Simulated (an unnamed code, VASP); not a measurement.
## Te2Pt in two plane-wave programs

Aim: how closely do two programs agree when they are given the same cell, functional and k mesh?

Calculated with the unnamed code; plane waves, with VASP 6.6.1 beside it; relaxation of cell and atoms at PBEsol.

### Step 1. The starting structure

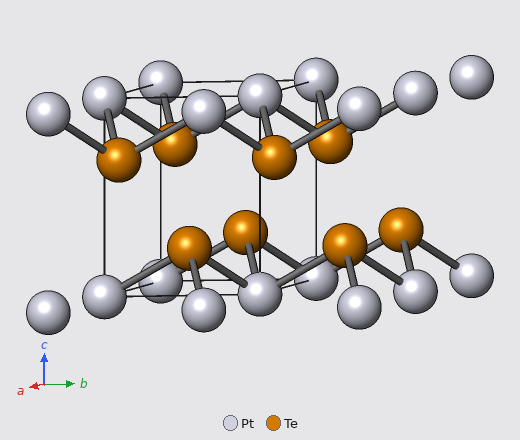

Start, viewed slightly off an axis; platinum light grey, tellurium orange. 2×2×1 cells are drawn. Bonds to atoms that aren't drawn are left out. Some periodic images of atoms are drawn too.

As a file:

```cif
data_structure
_symmetry_space_group_name_H-M 'P-3m1'
_symmetry_Int_Tables_number 164
_cell_length_a 4.0439
_cell_length_b 4.0439
_cell_length_c 5.1272
_cell_angle_alpha 90.000
_cell_angle_beta 90.000
_cell_angle_gamma 120.000
_cell_volume 72.61
loop_
_atom_site_label
_atom_site_type_symbol
_atom_site_symmetry_multiplicity
_atom_site_Wyckoff_symbol
_atom_site_fract_x
_atom_site_fract_y
_atom_site_fract_z
_atom_site_occupancy
Pt1 Pt 1 a 0.00000 0.00000 0.00000 1
Te1 Te 2 d 0.66667 0.33333 0.73754 1
```

### Step 2. VASP: relaxation of cell and atoms, PBEsol

The relaxed volume is the usual yardstick between codes: its relative difference is about their pressure difference at one cell divided by the bulk modulus.

Lines of VASP's logs that name or quote its potential files are left out.

INCAR reads:

```
SYSTEM = Te2Pt
PREC = Accurate
ENCUT = 520
EDIFF = 1E-07
NELM = 100
ISMEAR = 0
SIGMA = 0.05
LREAL = .FALSE.
ALGO = Normal
GGA = PS
NBANDS = 17
LASPH = .TRUE.
LORBIT = 11
LWAVE = .FALSE.
LCHARG = .FALSE.
KPAR = 4
IBRION = 2
NSW = 50
ISIF = 3
EDIFFG = -0.005
```

POSCAR reads:

```
Te2Pt
1.0
    4.0438911898      0.0000000000      0.0000000000
   -2.0219455949      3.5021125005      0.0000000000
    0.0000000000      0.0000000000      5.1271784760
Pt Te
1 2
Direct
    0.0000000000      0.0000000000      0.0000000000
    0.6666666667      0.3333333333      0.7375392663
    0.3333333333      0.6666666667      0.2624607337
```

KPOINTS reads:

```
Automatic mesh
0
Gamma
14 14 10
0 0 0
```

PAW data sets: Pt and Te (PBE family, release 64).

Started as:

```
$ mpirun -np 4 vasp_std
```

Numbers of over 12 decimals in the logs are rounded to 6 here.

Log:

```text
[banner, memory and clock lines left out]
running    4 mpi-ranks, on    1 nodes
 distrk:  each k-point on    1 cores,    4 groups
 distr:  one band on    1 cores,    1 groups

 POSCAR found type information on POSCAR PtTe
 POSCAR found :  2 types and       3 ions
|                                                                             |
|               ----> ADVICE to this user running VASP <----                  |
|                                                                             |
|     You enforced a specific xc type in the INCAR file but a different       |
|     [... a line on the potential file left out ...]
|     I HOPE YOU KNOW WHAT YOU ARE DOING!                                     |
|                                                                             |

 LDA part: xc-table for (Slater+PW92), standard interpolation
 POSCAR, INCAR and KPOINTS ok, starting setup
 FFT: planning ... GRIDC
 FFT: planning ... GRID_SOFT
 FFT: planning ... GRID
 WAVECAR not read
 entering main loop
       N       E                     dE             d eps       ncg     rms          rms(c)
DAV:   1     0.101425349078E+03    0.10143E+03   -0.93631E+03  7120   0.110E+03
DAV:   2    -0.114264499213E+02   -0.11285E+03   -0.10967E+03  8909   0.199E+02
DAV:   3    -0.156729278446E+02   -0.42465E+01   -0.42139E+01  8345   0.398E+01
DAV:   4    -0.157269163756E+02   -0.53989E-01   -0.53878E-01  9322   0.487E+00
DAV:   5    -0.157279509107E+02   -0.10345E-02   -0.10345E-02  8819   0.589E-01    0.136E+01
DAV:   6    -0.154171962462E+02    0.31075E+00   -0.25614E+00  7341   0.134E+01    0.907E+00
DAV:   7    -0.152951669676E+02    0.12203E+00   -0.60263E-01  7280   0.746E+00    0.393E+00
DAV:   8    -0.152643068128E+02    0.30860E-01   -0.76580E-02  7894   0.219E+00    0.103E+00
DAV:   9    -0.152625759228E+02    0.17309E-02   -0.77951E-03  7883   0.720E-01    0.495E-01
DAV:  10    -0.152625038692E+02    0.72054E-04   -0.11670E-03  8091   0.222E-01    0.794E-02
DAV:  11    -0.152624788763E+02    0.24993E-04   -0.18090E-04  8061   0.973E-02    0.460E-02
DAV:  12    -0.152624791912E+02   -0.31487E-06   -0.10639E-05  8833   0.207E-02    0.304E-02
DAV:  13    -0.152624787860E+02    0.40516E-06   -0.19744E-06  7622   0.966E-03    0.705E-03
DAV:  14    -0.152624781462E+02    0.63978E-06   -0.18894E-06  7659   0.112E-02    0.159E-03
DAV:  15    -0.152624781727E+02   -0.26435E-07   -0.87338E-08  3801   0.194E-03
   1 F= -.15262478E+02 E0= -.15261440E+02  d E =-.152625E+02
 curvature:   0.00 expect dE= 0.000E+00 dE for cont linesearch  0.000E+00
 trial: gam= 0.00000 g(F)=  0.293E-07 g(S)=  0.683E-05 ort = 0.000E+00 (trialstep = 0.100E+01)
 search vector abs. value=  0.686E-05
 bond charge predicted
       N       E                     dE             d eps       ncg     rms          rms(c)
DAV:   1    -0.152625274048E+02   -0.49259E-04   -0.82175E-04  7342   0.228E-01    0.435E-02
DAV:   2    -0.152624910265E+02    0.36378E-04   -0.25692E-04  7274   0.150E-01    0.301E-02
DAV:   3    -0.152624805766E+02    0.10450E-04   -0.27291E-05  7368   0.498E-02    0.951E-03
DAV:   4    -0.152624787628E+02    0.18138E-05   -0.52448E-06  7747   0.115E-02    0.402E-03
DAV:   5    -0.152624783970E+02    0.36581E-06   -0.73401E-07  8154   0.627E-03    0.608E-03
DAV:   6    -0.152624783814E+02    0.15562E-07   -0.72452E-08  3762   0.233E-03
   2 F= -.15262478E+02 E0= -.15261439E+02  d E =-.208793E-06
 trial-energy change:   -0.000000  1 .order   -0.000002   -0.000007    0.000003
 step:   0.4471(harm=  0.6723)  dis= 0.00001  next Energy=   -15.262480 (dE=-0.139E-05)
 bond charge predicted
       N       E                     dE             d eps       ncg     rms          rms(c)
DAV:   1    -0.152624938631E+02   -0.15466E-04   -0.25508E-04  7305   0.128E-01    0.242E-02
DAV:   2    -0.152624829146E+02    0.10949E-04   -0.77966E-05  7249   0.825E-02    0.162E-02
DAV:   3    -0.152624798722E+02    0.30423E-05   -0.82379E-06  7335   0.274E-02    0.531E-03
DAV:   4    -0.152624795894E+02    0.28285E-06   -0.16284E-06  7720   0.636E-03    0.215E-03
DAV:   5    -0.152624796212E+02   -0.31812E-07   -0.20446E-07  4122   0.346E-03
   3 F= -.15262480E+02 E0= -.15261441E+02  d E =-.144854E-05
 curvature:  -0.18 expect dE=-0.423E-06 dE for cont linesearch -0.435E-07
 trial: gam= 0.15855 g(F)=  0.698E-06 g(S)=  0.169E-05 ort = 0.130E-05 (trialstep = 0.889E+00)
 search vector abs. value=  0.297E-05
 reached required accuracy - stopping structural energy minimisation
```

Hardware: 4 MPI ranks of Intel Xeon 6975P-C (Granite Rapids), shared host.

OUTCAR, selected parts (step 2):

```text
ion  position               nearest neighbor table
   1  0.000  0.000  0.000-   2 2.69   3 2.69   3 2.69   2 2.69   2 2.69   3 2.69
   2  0.667  0.333  0.738-   1 2.69   1 2.69   1 2.69   3 3.37   3 3.37   3 3.37   3 3.56   3 3.56
                             3 3.56
   3  0.333  0.667  0.262-   1 2.69   1 2.69   1 2.69   2 3.37   2 3.37   2 3.37   2 3.56   2 3.56
                             2 3.56

  LATTYP: Found a hexagonal cell.
 ALAT       =     4.0438911898
 C/A-ratio  =     1.2678824022

 Subroutine GETGRP returns: Found 12 space group operations
 (whereof 12 operations were pure point group operations)

The static configuration has the point symmetry D_3d.

 Found    208 irreducible k-points:

   k-points           NKPTS =    208   k-points in BZ     NKDIM =    208   number of bands    NBANDS=     17

   dimension x,y,z NGX =    30 NGY =   30 NGZ =   40
   dimension x,y,z NGXF=    60 NGYF=   60 NGZF=   80

   ENCUT  =  520.0 eV  38.22 Ry    6.18 a.u.   7.52  7.52  9.53*2*pi/ulx,y,z

   NELECT =      22.0000    total number of electrons

 k-points in reciprocal lattice and weights: Automatic mesh
   0.00000000  0.00000000  0.00000000       0.001
   0.07142857  0.00000000  0.00000000       0.003
   0.14285714  0.00000000  0.00000000       0.003
   0.21428571  0.00000000  0.00000000       0.003
   0.28571429  0.00000000  0.00000000       0.003
   0.35714286  0.00000000  0.00000000       0.003
   0.42857143  0.00000000  0.00000000       0.003
   0.50000000  0.00000000  0.00000000       0.002
   0.07142857  0.07142857  0.00000000       0.003
[...]
0.28571429  0.28571429  0.50000000       0.003
   0.35714286  0.28571429  0.50000000       0.003

 average (electrostatic) potential at core
       1 -65.8678       2 -86.3253       3 -86.3253

 E-fermi :   8.6632

 k-point     1 :       0.0000    0.0000    0.0000
  band No.  band energies     occupation
    ...
      6       4.9238      2.00000
      7       4.9238      2.00000
      8       6.0214      2.00000
      9       8.1790      2.00000
     10       8.1790      2.00000
     11       9.5698      0.00000
     12       9.5698      0.00000
     13      10.2870      0.00000
     14      11.1852      0.00000
     15      12.8332      0.00000
    ...

 k-point     2 :       0.0714    0.0000    0.0000
  band No.  band energies     occupation
    ...
      6       4.8780      2.00000
      7       4.8966      2.00000
      8       5.9539      2.00000
      9       7.7508      2.00000
     10       7.9769      2.00000
     11       9.1876      0.00000
     12       9.7453      0.00000
     13      10.4780      0.00000
     14      11.6209      0.00000
     15      13.1285      0.00000
    ...

 k-point     3 :       0.1429    0.0000    0.0000
  band No.  band energies     occupation
    ...
      7       4.8263      2.00000
      8       5.7201      2.00000
      9       7.0194      2.00000
     10       7.5390      2.00000
     11       8.5834      1.97597
     12      10.1059      0.00000
     13      10.5626      0.00000
     14      12.3686      0.00000
     15      13.3811      0.00000
     16      14.6989      0.00000
    ...

  Total       -0.0049126     -0.0049126      0.0075238     -0.0000000      0.0000000      0.0000000
  in kB       -0.1083722     -0.1083722      0.1659747     -0.0000000      0.0000000      0.0000000
  external PRESSURE =      -0.0169232 kB  Pullay stress =       0.0000000 kB

  energy-cutoff  :      520.00
  volume of cell :       72.63
      direct lattice vectors                 reciprocal lattice vectors
     4.044086154  0.000000000  0.000000000     0.247274653  0.142764087  0.000000000
    -2.022043077  3.502281345 -0.000000000    -0.000000000  0.285528175  0.000000000
     0.000000000  0.000000000  5.127852927    -0.000000000  0.000000000  0.195013393

 POSITION                                       TOTAL-FORCE (eV/Angst)
 -----------------------------------------------------------------------------------
     -2.02204      3.50228      5.12785        -0.000000      0.000000     -0.000000
      2.02204      1.16743      3.78200         0.000000     -0.000000      0.002690
     -0.00000      2.33485      1.34585         0.000000      0.000000     -0.002690
 -----------------------------------------------------------------------------------
    total drift:                                0.000000      0.000000      0.000000

  FREE ENERGIE OF THE ION-ELECTRON SYSTEM (eV)
  ---------------------------------------------------
  free  energy   TOTEN  =       -15.2624796212 eV

  energy  without entropy=      -15.2604022487  energy(sigma->0) =      -15.26144093

 reached required accuracy - stopping structural energy minimisation

 total charge
# of ion       s       p       d       tot
------------------------------------------
    1        0.670   0.631   8.097   9.398
    2        1.398   1.852   0.074   3.324
    3        1.398   1.852   0.074   3.324
--------------------------------------------------
tot          3.465   4.335   8.246  16.045

[... 3 further parts left out ...]
```

CONTCAR:

```
Te2Pt
   1.00000000000000
     4.0440861540627120    0.0000000000000000    0.0000000000000000
    -2.0220430770313560    3.5022813445043375   -0.0000000000000000
     0.0000000000000000    0.0000000000000000    5.1278529266176864
  Pt              Te
     1     2
Direct
     0.0000000000000000    1.0000000000000000    1.0000000000000000
     0.6666666667000030    0.3333333332999970    0.7375415871209415
     0.3333333332999970    0.6666666667000030    0.2624584128790585
```

### Step 3. The unnamed code: relaxation of cell and atoms, PBEsol

The unnamed code runs on its default PAW (the set named soft_2) files.

The same cell, functional, mesh and smearing now go to the unnamed code, which takes its cutoff from its data sets.

input.yaml reads:

```yaml
crystal:
  lattice:
    - [4.0438911898, 0.0, 0.0]
    - [-2.0219455949, 3.5021125005, 0.0]
    - [0.0, 0.0, 5.127178476]
  atoms:
    - { symbol: Pt, position: [0.0, 0.0, 0.0] }
    - { symbol: Te, position: [0.6666666667, 0.3333333333, 0.7375392663] }
    - { symbol: Te, position: [0.3333333333, 0.6666666667, 0.2624607337] }
hamiltonian:
  xc: pbesol
  pseudopotentials: { kind: paw }
kpoints:
  mp_grid: { grid: [14, 14, 10] }
scf:
  occupations: { method: gaussian, width: 0.05 }
relax:
  f_tol: 0.01
  max_steps: 60
  cell: { stress_tol: 0.05 }
output:
  forces: true
  stress: true
```

Started as:

```
$ dft run input.yaml --threads 4 --pin off --max-ram 9216MiB --backend cpu --events-out ev --progress --plain --runs-dir out
```

Log:

```text
Engine: dft, aarch64-unknown-linux-gnu
Pseudopotentials: kind: paw
Pseudopotential: Pt, paw, valence charge 18, recommended cutoff 420 eV (normal), Pt.paw
Pseudopotential: Te, paw, valence charge 16, recommended cutoff 420 eV (normal), Te.paw
Functional definition: PBEsol
  exchange = pbesol_x
  correlation = pbesol_c
Crystal: 3 atoms, lattice volume = 72.612 Å³
Basis set: ecut = 420 eV, 1409 PW (Γ), exchange–correlation on 60×60×72 points (8 copies of the dense FFT grid, shifted against one another)
Bands: 30, of which v1, the nominal top of the filled ones, is band 25 counted from 1 (24 counted from 0)
Symmetry: 12 space group operations
Space group: P-3m1 (ITA 164), of the structure as read, at distance tolerance 4.2e-5 Å
k-points: 208 of 1960
Non-local potential: Pt, projectors of the file, l = 0: 3, l = 1: 2, l = 2: 2, l = 3: 1
Non-local potential: Te, projectors of the file, l = 0: 2, l = 1: 2, l = 2: 2, l = 3: 2
PAW form: soft (Blöchl's): semilocal exchange-correlation on the pseudo side does not see the compensation charge
PAW frozen core: Pt, regenerated for the run's functional, and the local potential with it (the file was generated under x = pbe(κ = 0.804, μ = 0.219515), c = pbe(β = 0.066725))
PAW frozen core: Te, regenerated for the run's functional, and the local potential with it (the file was generated under x = pbe(κ = 0.804, μ = 0.219515), c = pbe(β = 0.066725))
PAW one-centre angular grid: Pt, 590 points (default); XC on 64 Gauss nodes
PAW one-centre angular grid: Te, 590 points (default); XC on 64 Gauss nodes
Initial density: superposition of atomic densities (neutral atoms: chi_scale 0, normalization atom), corrected by the library's trained network
Initial wavefunctions: pseudopotential atomic-orbital guess
Functional: x = pbesol(κ = 0.804, μ = 0.123457), c = pbesol(β = 0.046)
SCF iter   1: F=—  HF=-26188.078124 eV  |F-HF|=—  |Δ(HF+E_count)|=         —  Δρ=4.81e-3  dr2=1.87e-2  ethr=1.77e-3  ⟨swp⟩=6.4  Hψ=27111  notcnv=0
preconditioner: auto → LDOS  [metal: Δε(μ)=0.009 eV  Ē_g=8.970 eV  σ=0.050 eV  W_gap=0.11  n_scr=22 (ndim 8)  ℏωp=20.4 eV  f_vac=0.010  D(μ)=1.59/eV (n_scr^D=8)  β→1.0]
SCF iter   2: F=—  HF=-26188.076460 eV  |F-HF|=—  |Δ(HF+E_count)|=   1.66e-3  Δρ=2.74e-3  dr2=8.04e-3  ethr=3.73e-5  ⟨swp⟩=2.0  Hψ=13756  notcnv=0  defer=176
preconditioner: auto → Kerker (q_TF=auto, 2.564 Å⁻¹)  [metal: Δε(μ)=0.014 eV  Ē_g=8.978 eV  σ=0.050 eV  W_gap=0.16  n_scr=22 (ndim 8)  ℏωp=20.4 eV  f_vac=0.009  D(μ)=1.65/eV (n_scr^D=8)  β→0.5]
SCF iter   3: F=—  HF=-26188.073423 eV  |F-HF|=—  |Δ(HF+E_count)|=   3.04e-3  Δρ=6.60e-4  dr2=2.96e-4  ethr=1.61e-5  ⟨swp⟩=2.0  Hψ=11005  notcnv=0  defer=176
SCF iter   4: F=—  HF=-26188.073411 eV  |F-HF|=—  |Δ(HF+E_count)|=   1.25e-5  Δρ=2.40e-4  dr2=4.87e-5  ethr=5.92e-7  ⟨swp⟩=2.4  Hψ=9086  notcnv=0  defer=176
SCF iter   5: F=—  HF=-26188.073427 eV  |F-HF|=—  |Δ(HF+E_count)|=   1.69e-5  Δρ=6.88e-5  dr2=6.79e-6  ethr=9.74e-8  ⟨swp⟩=2.0  Hψ=7933  notcnv=0  defer=176
SCF iter   6: F=—  HF=-26188.073429 eV  |F-HF|=—  |Δ(HF+E_count)|=   1.77e-6  Δρ=2.17e-5  dr2=6.49e-7  ethr=1.36e-8  ⟨swp⟩=2.0  Hψ=8221  notcnv=0  defer=176
SCF iter   7: F=-26188.073429 eV  HF=-26188.073429 eV  |F-HF|=2.48e-8  |Δ(HF+E_count)|=   3.79e-8  Δρ=7.76e-6  dr2=6.80e-8  ethr=2.00e-10  ⟨swp⟩=5.0  Hψ=21607  notcnv=0
SCF 1 converged in 7 iterations: F = -26188.073429 eV  dr2 = 6.80e-8
  greatest PAW one-centre occupation: 1.000 electrons in one spin orbital (limit 2), on the Pt atom at site 0 (counted from 0), in its partial waves of l = 0
relax step   1: F+E_penalty+E_count = -26188.07342917 eV  Δ(F+E_penalty+E_count) = +0.000e0 eV  max|allowed force component| = 5.226e-3 eV/Å  Δτ_max = 0.0000 Å  P = +0.116 GPa  Ω = 72.612 Å³  (7 SCF iters, dr2 threshold 1.00e-7 eV, accepted)
[...]
relax step   2: F+E_penalty+E_count = -26188.07278395 eV  Δ(F+E_penalty+E_count) = +6.452e-4 eV  max|allowed force component| = 4.710e-2 eV/Å  Δτ_max = 0.0106 Å  P = -0.174 GPa  Ω = 73.117 Å³  energy of the carried Pulay correction = -1.328e-4 eV  (6 SCF iters, dr2 threshold 3.48e-8 eV, rejected (line search))
[...]
relax step   3: F+E_penalty+E_count = -26188.07345314 eV  Δ(F+E_penalty+E_count) = -2.397e-5 eV  max|allowed force component| = 1.873e-3 eV/Å  Δτ_max = 0.0022 Å  P = -0.020 GPa  Ω = 72.770 Å³  energy of the carried Pulay correction = -4.166e-5 eV  (9 SCF iters, accepted)
[...]
relax step   4: F+E_penalty+E_count = -26188.07349210 eV  Δ(F+E_penalty+E_count) = -3.896e-5 eV  max|allowed force component| = 1.872e-3 eV/Å  Δτ_max = 0.0000 Å  P = -0.020 GPa  Ω = 72.770 Å³  stress off target by 3.32e-2 GPa  SCF on the basis re-selected at this cell (its energy is not comparable with the rows above)  (4 SCF iters)
basis re-selected at this cell: Δ(F+E_penalty+E_count) = -3.896e-5 eV, ΔP = -0.000 GPa vs the last step (what re-selecting the basis moved, of the pressure what is left beyond the Pulay correction that the steps carried, after the strain that the cell walked since its last selection, with what the two solves' SCF thresholds leave and, on support functions, any second-order correction that the steps lacked; it is no m [...]
SCF converged after 4 iterations
Free energy (F): -26188.073492 eV
Harris-Foulkes:  -26188.073492 eV  (|F-HF|=0.00e0)
Internal energy: -26188.071424 eV  (E = F + TS)
E sigma→0 (E₀):  -26188.072458 eV
Entropy (-TS):   -0.002068 eV (-0.689 meV/atom)
Fermi energy:    13.766410 eV
--- Per-component energies (eV) ---
  E_band       = -697.159885
  E_kinetic    = 1002.337456
  E_local      = -4415.374041  (includes V_loc(G=0)·N_el)
  E_nonlocal   = -413.291182
  E_hartree    = 2347.474564
  E_xc         = -508.735489
  E_vxc        = -512.981122  (∫ρ·V_xc dr)
  E_paw        = -18486.481499  (= ΣΔE_a)
  E_vpaw       = -1052.799854  (= ΣTr[D̂ρ^β])
  E_aug_tail   = -0.000172  (compensation charges beyond the density's cutoff)
  E_ewald      = -5715.037673
  E_core_change = 1.036612  (= ΣΔE_core)
  E_smearing   = -0.002068  (= −TS)
  E_closure    = 0.000000  (closes the sum)
  Σ components = -26188.073492   (vs F -26188.073492, Δ=0.00e0)
--- Forces (eV/Å), atoms counted from 1 ---
  atom   1  Pt     0.00000000     0.00000000     0.00000000
  atom   2  Te     0.00000000    -0.00000000     0.00187155
  atom   3  Te     0.00000000     0.00000000    -0.00187155
  max |Σ_I F_I| component: 2.89e-19 eV/Å
--- Stress (GPa, compression-positive) ---
       -0.033153      -0.000000      -0.000000
       -0.000000      -0.033153       0.000000
       -0.000000       0.000000       0.007021
  P = ⅓ Tr σ = -0.0198 GPa (-0.198 kbar)
--- Relaxed structure (3 steps of the walk, 2 accepted, 1 SCFs on fresh bases) ---
  F+E_penalty+E_count = -26188.07349210 eV   max|allowed force component| = 1.872e-3 eV/Å   (the final SCF, on the basis selected at the relaxed cell)
  cell:  # Å, volume = 72.7701 Å³
    - [4.046028, 0.0, 2.4662053820055434e-19]
    - [-2.023014, 3.503963, -1.2331026910028191e-19]
    - [3.126858404083808e-19, 0, 5.132919]
  atoms:
    - { symbol: Pt, position: [0, 0.0, 0.0] }
    - { symbol: Te, position: [0.666667, 0.333333, 0.737961] }
    - { symbol: Te, position: [0.333333, 0.666667, 0.262039] }
```

Wall time 21 s (4 threads of Arm Neoverse V1, shared host); peak memory 0.65 GiB; 80 s of CPU time.

### Step 4. Side by side

Known differences besides the PAW data sets themselves: both relaxations stop at a tolerance, which leaves soft axes loose, and VASP keeps its plane-wave basis; the data sets hold 50 valence electrons in the unnamed code (default PAW (the set named soft_2) files) and 22 in VASP; the cutoff is 420 eV in the unnamed code and 520 eV in VASP; the unnamed code makes its cores anew for this functional, VASP keeps those of its PBE data sets; the unnamed code adds a Pulay correction to the stress that steers its cell, VASP none. Total energies have different zeros and are not compared.

The two programs side by side:

```csv
quantity,unnamed code,VASP,difference
volume (Å³),72.77,72.63,+0.19 %
"edge a after relaxation, in the typed setting (Å)",4.046,4.044,+0.05 %
"edge c after relaxation, in the typed setting (Å)",5.133,5.128,+0.10 %
```

The walks stopped with -0.02 GPa left in the unnamed code and 0.00 GPa in VASP; each walk ends within a tolerance, so the volume difference is uncertain by about these residues over the bulk modulus, most in soft cells.

### Step 5. Summary of results

| Property | Result |
| --- | --- |
| difference in volume (relaxation of cell and atoms, PBEsol) | 0.19 % |

What this shows: The difference in volume is 0.19 % (relaxation of cell and atoms, PBEsol), within the 1.2 % picked in this series as the mark of a large difference, as far as the stopping tolerances let one tell. Differences of this kind measure data sets and numerical settings, not the functional's error against experiment.

[Lines on the potential files, build, host, timing and source positions are cut from VASP's logs without a mark.]

[Logs are printed without paths, hosts, clocks, repeated set-up lines and the standing remarks that a program may print on its own settings, such as how far it seeks lower states.]

[Hosts, paths, dates, database ids (printed as entryN), source tags and the programs' standing remarks are cut or masked in the printed files.]
